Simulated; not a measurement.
**CH₉FSi₂: geometry relaxation (part 1 of 3)**

- system: CH₉FSi₂
- method: RKS PBE0-D4/def2-TZVP

The geometry is a transition state displaced along its imaginary mode. The reaction was set up to form Si1–Si7 and F2–H6 and to break Si1–F2 and H6–Si7 (atoms counted from 1 in the order of the input); sticks are drawn by distance alone. Figures and captions count atoms from 1; the log counts them from 0 in places.

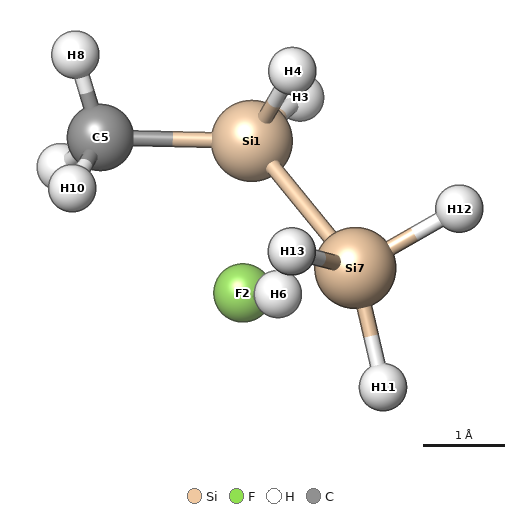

The starting structure (ball-and-stick view, seen at a tilt; atoms are numbered from 1 in the order of the input). Bond lengths as drawn: C–H 1.09 to 1.10 Å, C–Si 1.87 Å, F–H 0.80 Å, H–Si 1.47 to 1.51 Å and Si–Si 2.46 Å.

**Input file**
```yaml
crystal:
  periodic: [false, false, false]
  atoms:
    - {symbol: Si, position_ang: [-0.707809, -0.194830, 0.368380]}
    - {symbol: F, position_ang: [0.382065, -1.782198, -0.649090]}
    - {symbol: H, position_ang: [-1.862096, -1.135609, 0.299405]}
    - {symbol: H, position_ang: [-1.294829, 1.149360, 0.452213]}
    - {symbol: C, position_ang: [0.409729, -0.402810, 1.856365]}
    - {symbol: H, position_ang: [0.348884, -1.082394, -1.031840]}
    - {symbol: Si, position_ang: [0.123910, 0.884286, -1.679964]}
    - {symbol: H, position_ang: [-0.090120, 0.027357, 2.721371]}
    - {symbol: H, position_ang: [0.684029, -1.433426, 2.062445]}
    - {symbol: H, position_ang: [1.348141, 0.158433, 1.697535]}
    - {symbol: H, position_ang: [0.982671, 0.475080, -2.856079]}
    - {symbol: H, position_ang: [-1.168235, 1.343574, -2.236155]}
    - {symbol: H, position_ang: [0.843759, 1.993077, -1.004587]}
basis:
  gaussian: {orbitals: def2-TZVP}
hamiltonian: {xc: pbe0, dispersion: d4}
relax: {f_tol: 0.005, max_steps: 200}
```

Command:
```bash
dft run in.yaml --threads 8 --pin off --events-out ev --progress --plain --max-ram 19148MiB
```

**Log**
```
Functional definition: PBE0
  name "PBE0"
  cite "Adamo & Barone, J. Chem. Phys. 110, 6158 (1999) doi:10.1063/1.478522"
  cite "Perdew, Burke & Ernzerhof, Phys. Rev. Lett. 77, 3865 (1996) doi:10.1103/PhysRevLett.77.3865"
  parent pbe
  parameter a = 0.25
  parameter kappa = 0.804
  parameter beta = 0.06672455060314922
  exchange = (1 - a)*pbe_x(kappa = kappa, mu = beta*pi^2/3) + a*exact_x
  correlation = pbe_c(beta = beta)
1268 factors; their error is unknown
mean field evaluation 1: about -19639.3580 eV, gradient 5.4e1 eV
mean field evaluation 2: about -19637.1635 eV, gradient 6.1e1 eV
mean field evaluation 4: about -19645.1532 eV, gradient 2.4e0 eV
mean field evaluation 8: about -19645.1633 eV, gradient 1.5e-2 eV
mean field evaluation 16: about -19645.2342 eV, gradient 4.4e-5 eV
mean field -19645.23419448 eV, -721.9490406292 hartree, gradient 4.4e-5 eV, S^2 0.000000; 0 other end points of the search recorded, 0 dependent functions left out
the calculation of the forces begins
reference -19645.23422975 eV, -721.9490419253 hartree; 26, 26 occupied and 164, 164 virtual orbitals, 1268 factors
relax step   1: F+E_penalty+E_count = -19645.45353515 eV  Δ(F+E_penalty+E_count) = +0.000e0 eV  max|allowed force component| = 1.298e1 eV/Å  Δτ_max = 0.0000 Å  (27 SCF iters, accepted)
these checks for a lower state are left out or cut short: starts, cluster_reference, orbital_swaps, neighbouring_geometries, increment
1268 factors; their error is unknown
mean field -19646.52909039 eV, -721.9966271760 hartree, gradient 1.3e-5 eV, S^2 0.000000; 0 other end points of the search recorded, 0 dependent functions left out
[... from here on the field's lines of each further geometry are left out, up to the last ...]
relax step   2: F+E_penalty+E_count = -19646.74688363 eV  Δ(F+E_penalty+E_count) = -1.293e0 eV  max|allowed force component| = 1.494e0 eV/Å  Δτ_max = 0.1945 Å  (29 SCF iters, accepted)
relax step   3: F+E_penalty+E_count = -19647.05799884 eV  Δ(F+E_penalty+E_count) = -3.111e-1 eV  max|allowed force component| = 1.053e0 eV/Å  Δτ_max = 0.1950 Å  (30 SCF iters, accepted)
relax step   4: F+E_penalty+E_count = -19647.31264232 eV  Δ(F+E_penalty+E_count) = -2.546e-1 eV  max|allowed force component| = 7.654e-1 eV/Å  Δτ_max = 0.1949 Å  (28 SCF iters, accepted)
relax step   5: F+E_penalty+E_count = -19647.44932264 eV  Δ(F+E_penalty+E_count) = -1.367e-1 eV  max|allowed force component| = 2.409e-1 eV/Å  Δτ_max = 0.1929 Å  (29 SCF iters, accepted)
relax step   6: F+E_penalty+E_count = -19647.51356538 eV  Δ(F+E_penalty+E_count) = -6.424e-2 eV  max|allowed force component| = 3.041e-1 eV/Å  Δτ_max = 0.1948 Å  (28 SCF iters, accepted)
relax step   7: F+E_penalty+E_count = -19647.53531151 eV  Δ(F+E_penalty+E_count) = -2.175e-2 eV  max|allowed force component| = 8.633e-1 eV/Å  Δτ_max = 0.1951 Å  (28 SCF iters, accepted)
relax step   8: F+E_penalty+E_count = -19647.50128999 eV  Δ(F+E_penalty+E_count) = +3.402e-2 eV  max|allowed force component| = 1.458e0 eV/Å  Δτ_max = 0.1508 Å  (29 SCF iters, rejected (line search))
relax step   9: F+E_penalty+E_count = -19647.55479848 eV  Δ(F+E_penalty+E_count) = -1.949e-2 eV  max|allowed force component| = 3.948e-1 eV/Å  Δτ_max = 0.0754 Å  (30 SCF iters, accepted)
relax step  10: F+E_penalty+E_count = -19647.56791915 eV  Δ(F+E_penalty+E_count) = -1.312e-2 eV  max|allowed force component| = 1.315e-1 eV/Å  Δτ_max = 0.1000 Å  (29 SCF iters, accepted)
relax step  11: F+E_penalty+E_count = -19647.56912480 eV  Δ(F+E_penalty+E_count) = -1.206e-3 eV  max|allowed force component| = 2.187e-1 eV/Å  Δτ_max = 0.1500 Å  (27 SCF iters, accepted)
relax step  12: F+E_penalty+E_count = -19647.57376879 eV  Δ(F+E_penalty+E_count) = -4.644e-3 eV  max|allowed force component| = 3.605e-1 eV/Å  Δτ_max = 0.0840 Å  (29 SCF iters, accepted)
relax step  13: F+E_penalty+E_count = -19647.48198605 eV  Δ(F+E_penalty+E_count) = +9.178e-2 eV  max|allowed force component| = 4.915e-1 eV/Å  Δτ_max = 0.1182 Å  (29 SCF iters, rejected (line search))
relax step  14: F+E_penalty+E_count = -19647.57931663 eV  Δ(F+E_penalty+E_count) = -5.548e-3 eV  max|allowed force component| = 1.886e-1 eV/Å  Δτ_max = 0.0591 Å  (30 SCF iters, accepted)
relax step  15: F+E_penalty+E_count = -19647.57004418 eV  Δ(F+E_penalty+E_count) = +9.272e-3 eV  max|allowed force component| = 7.473e-1 eV/Å  Δτ_max = 0.0972 Å  (29 SCF iters, rejected (line search))
relax step  16: F+E_penalty+E_count = -19647.58099518 eV  Δ(F+E_penalty+E_count) = -1.679e-3 eV  max|allowed force component| = 1.632e-2 eV/Å  Δτ_max = 0.0236 Å  (30 SCF iters, accepted)
relax step  17: F+E_penalty+E_count = -19647.58074360 eV  Δ(F+E_penalty+E_count) = +2.516e-4 eV  max|allowed force component| = 3.346e-2 eV/Å  Δτ_max = 0.0482 Å  (29 SCF iters, rejected (line search))
relax step  18: F+E_penalty+E_count = -19647.58118644 eV  Δ(F+E_penalty+E_count) = -1.913e-4 eV  max|allowed force component| = 1.926e-2 eV/Å  Δτ_max = 0.0237 Å  (30 SCF iters, accepted)
relax step  19: F+E_penalty+E_count = -19647.58122999 eV  Δ(F+E_penalty+E_count) = -4.355e-5 eV  max|allowed force component| = 2.577e-2 eV/Å  Δτ_max = 0.0250 Å  (30 SCF iters, accepted)
relax step  20: F+E_penalty+E_count = -19647.58126940 eV  Δ(F+E_penalty+E_count) = -3.941e-5 eV  max|allowed force component| = 2.630e-2 eV/Å  Δτ_max = 0.0209 Å  (30 SCF iters, accepted)
relax step  21: F+E_penalty+E_count = -19647.58143413 eV  Δ(F+E_penalty+E_count) = -1.647e-4 eV  max|allowed force component| = 5.782e-2 eV/Å  Δτ_max = 0.0295 Å  (30 SCF iters, accepted)
relax step  22: F+E_penalty+E_count = -19647.57068302 eV  Δ(F+E_penalty+E_count) = +1.075e-2 eV  max|allowed force component| = 5.327e-1 eV/Å  Δτ_max = 0.0255 Å  (30 SCF iters, rejected (line search))
relax step  23: F+E_penalty+E_count = -19647.58158151 eV  Δ(F+E_penalty+E_count) = -1.474e-4 eV  max|allowed force component| = 1.411e-2 eV/Å  Δτ_max = 0.0127 Å  (30 SCF iters, accepted)
relax step  24: F+E_penalty+E_count = -19647.58164096 eV  Δ(F+E_penalty+E_count) = -5.945e-5 eV  max|allowed force component| = 1.356e-2 eV/Å  Δτ_max = 0.0340 Å  (30 SCF iters, accepted)
relax step  25: F+E_penalty+E_count = -19647.58124102 eV  Δ(F+E_penalty+E_count) = +3.999e-4 eV  max|allowed force component| = 1.315e-1 eV/Å  Δτ_max = 0.0436 Å  (29 SCF iters, rejected (line search))
relax step  26: F+E_penalty+E_count = -19647.57970651 eV  Δ(F+E_penalty+E_count) = +1.934e-3 eV  max|allowed force component| = 1.106e-1 eV/Å  Δτ_max = 0.0184 Å  (30 SCF iters, rejected (line search))
relax step  27: F+E_penalty+E_count = -19647.58169164 eV  Δ(F+E_penalty+E_count) = -5.068e-5 eV  max|allowed force component| = 2.773e-3 eV/Å  Δτ_max = 0.0080 Å  (32 SCF iters, accepted)
relax step  28: F+E_penalty+E_count = -19647.58170818 eV  Δ(F+E_penalty+E_count) = -1.654e-5 eV  max|allowed force component| = 1.091e-2 eV/Å  Δτ_max = 0.0107 Å  (30 SCF iters, accepted)
relax step  29: F+E_penalty+E_count = -19647.58171815 eV  Δ(F+E_penalty+E_count) = -9.972e-6 eV  max|allowed force component| = 1.185e-2 eV/Å  Δτ_max = 0.0100 Å  (31 SCF iters, accepted)
relax step  30: F+E_penalty+E_count = -19647.58172023 eV  Δ(F+E_penalty+E_count) = -2.077e-6 eV  max|allowed force component| = 5.285e-3 eV/Å  Δτ_max = 0.0122 Å  (30 SCF iters, accepted)
the calculation of the forces begins
reference -19647.37509199 eV, -722.0277171615 hartree; 26, 26 occupied and 164, 164 virtual orbitals, 1268 factors
relax step  31: F+E_penalty+E_count = -19647.58172387 eV  Δ(F+E_penalty+E_count) = -3.643e-6 eV  max|allowed force component| = 3.884e-3 eV/Å  Δτ_max = 0.0022 Å  (23 SCF iters, accepted)
```

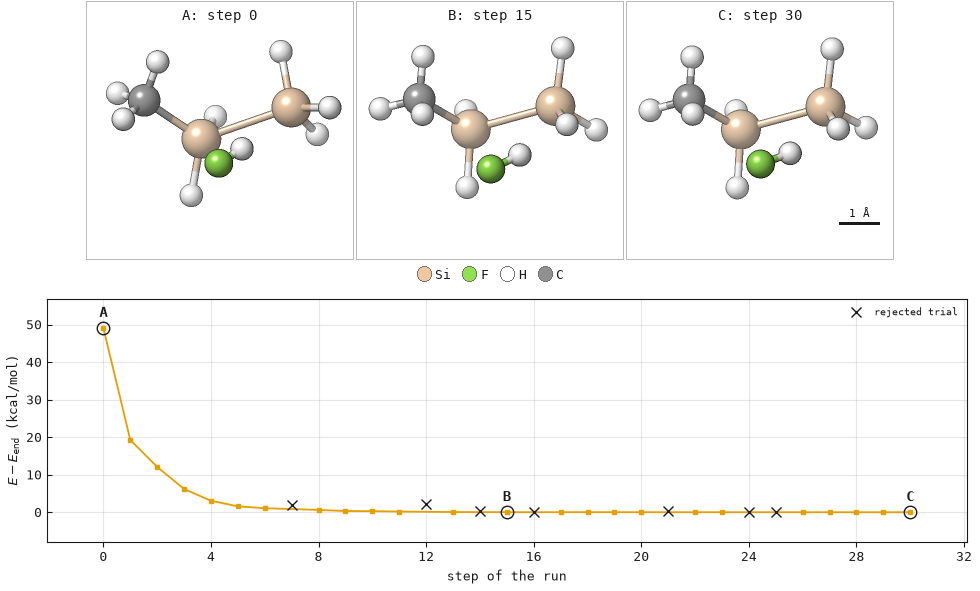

Frames of the relaxation (ball-and-stick view, seen at a tilt) above the curves, on which the letters mark them (the first geometry is step 0 here and step 1 in the log).

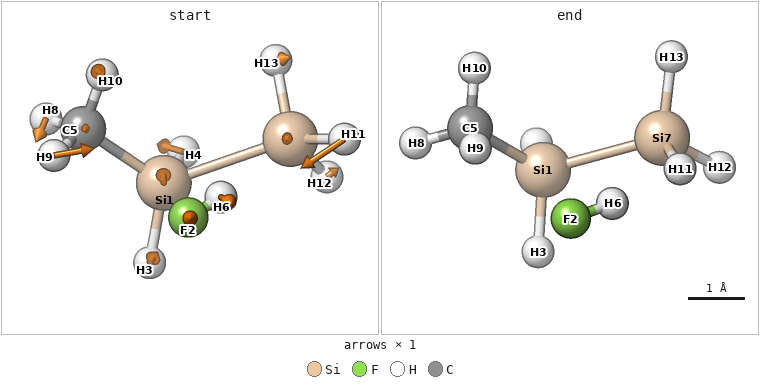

Before (left) and after (right) the relaxation, at one scale (ball-and-stick view, seen at a tilt). The orange arrows give the displacements, at true length. The energy falls by 49.1 kcal/mol in 30 geometry steps. Largest force component: 13 eV/Å at the start, 0.0039 eV/Å at the end. The line search rejected the trial steps at points 7, 12, 14, 16, 21, 24, 25 (counted from 0) and went back. H11 moves most after the best rigid fit: 0.97 Å. By element the largest moves are H 0.97 Å, F 0.91 Å, Si 0.60 Å, C 0.17 Å. Distances before and after: F2–H6 0.798 → 0.929 Å, Si1–Si7 2.460 → 2.345 Å, Si1–H4 1.469 → 1.491 Å, C5–H10 1.105 → 1.092 Å. Among the angles that change: H4–Si1–Si7 77.4° → 106.2°, Si1–Si7–H11 136.1° → 112.1°, Si1–Si7–H13 96.5° → 112.0°. (Atoms are counted from 1 in the order of the input.)

```
1268 factors; their error is unknown
mean field -19647.37505626 eV, -722.0277158484 hartree, gradient 1.4e-5 eV, S^2 0.000000; 1 other end points of the search recorded, 0 dependent functions left out
the calculation of the forces begins
reference -19647.37509199 eV, -722.0277171615 hartree; 26, 26 occupied and 164, 164 virtual orbitals, 1268 factors
Total energy: -19647.58175960 eV, -722.0353120562 hartree
Atom 0 at    -0.955042     0.325702     0.563377 Å, force     0.003884    -0.002422     0.001721 eV/Å
Atom 1 at     1.021693    -2.367019    -0.886036 Å, force    -0.000601     0.003623    -0.002729 eV/Å
Atom 2 at    -1.969817    -0.729393     0.293101 Å, force    -0.000202     0.000282    -0.000326 eV/Å
Atom 3 at    -1.670554     1.518259     1.099932 Å, force    -0.000565     0.000335     0.000210 eV/Å
Atom 4 at     0.347575    -0.272540     1.766125 Å, force    -0.003514    -0.000070    -0.001101 eV/Å
Atom 5 at     0.866970    -1.631399    -1.431328 Å, force     0.000426    -0.003622     0.002575 eV/Å
Atom 6 at    -0.036581     0.985568    -1.490703 Å, force     0.000842     0.000832    -0.002342 eV/Å
Atom 7 at    -0.113648    -0.541891     2.719001 Å, force     0.000364     0.000721    -0.000052 eV/Å
Atom 8 at     0.855921    -1.152128     1.366880 Å, force    -0.000007     0.000608    -0.000077 eV/Å
Atom 9 at     1.090350     0.505464     1.954645 Å, force     0.000597     0.000034    -0.000029 eV/Å
Atom 10 at     0.579942    -0.167675    -2.229457 Å, force    -0.000662     0.001116     0.001458 eV/Å
Atom 11 at    -1.067929     1.541264    -2.405981 Å, force     0.000325    -0.000336     0.000610 eV/Å
Atom 12 at     1.051219     1.985688    -1.319557 Å, force    -0.000887    -0.001101     0.000082 eV/Å
Dipole moment:    -0.036042     0.325220     0.027961 e Å
```

**Trajectory as extended XYZ (Å, eV, eV/Å), 31 frames, from step=1 to step=31**
```
13
Properties=species:S:1:pos:R:3:forces:R:3 step=1 energy=-19645.45354
Si   -0.7078   -0.1948    0.3684   -0.4652   1.0219   0.1732
F     0.3821   -1.7822   -0.6491    1.1844 -12.9826   6.0743
H    -1.8621   -1.1356    0.2994    0.1907   0.0760  -0.0903
H    -1.2948    1.1494    0.4522   -0.4543   0.5237   0.4444
C     0.4097   -0.4028    1.8564    0.4508   0.3096  -0.3648
H     0.3489   -1.0824   -1.0318   -0.0383  10.6647  -6.7665
Si    0.1239    0.8843   -1.6800   -0.1801   0.5543   0.1164
H    -0.0901    0.0274    2.7214   -0.0495   0.0030   0.1478
H     0.6840   -1.4334    2.0624   -0.0782  -0.1482  -0.0160
H     1.3481    0.1584    1.6975   -0.3427  -0.1390   0.0799
H     0.9827    0.4751   -2.8561   -0.1533  -0.2337   0.3706
H    -1.1682    1.3436   -2.2362   -0.0621   0.1753  -0.0951
H     0.8438    1.9931   -1.0046   -0.0022   0.1751  -0.0739
13
Properties=species:S:1:pos:R:3:forces:R:3 step=2 energy=-19646.74688
Si   -0.6990   -0.1497    0.3461   -0.4446   0.7936   0.2115
F     0.4122   -1.9640   -0.5866    0.4256  -1.4935   0.2135
H    -1.8322   -1.1101    0.2694    0.1302   0.0676  -0.1523
H    -1.3451    1.1849    0.5253   -0.2014   0.1635   0.2421
C     0.4117   -0.3879    1.8360    0.2574   0.1348  -0.1450
H     0.4205   -1.1890   -1.1020    0.1958   0.4248  -0.6760
Si    0.0942    0.9543   -1.6648    0.0153  -0.1879   0.1695
H    -0.0900    0.0266    2.7123   -0.0296  -0.0044   0.0151
H     0.6675   -1.4290    2.0312   -0.0671  -0.0185  -0.1006
H     1.3479    0.1663    1.6993   -0.0983  -0.0452   0.0498
H     0.9565    0.4274   -2.7887   -0.1594  -0.0965   0.3099
H    -1.1852    1.4075   -2.2574   -0.0130   0.1274  -0.0561
H     0.8411    2.0624   -1.0201   -0.0109   0.1345  -0.0815
```

Timing: the PBE0-D4/def2-TZVP run behind this (13 atoms in its input) took 23 s of wall time on 8 threads of AMD EPYC 9R45. The host was shared, and the program was a development build.
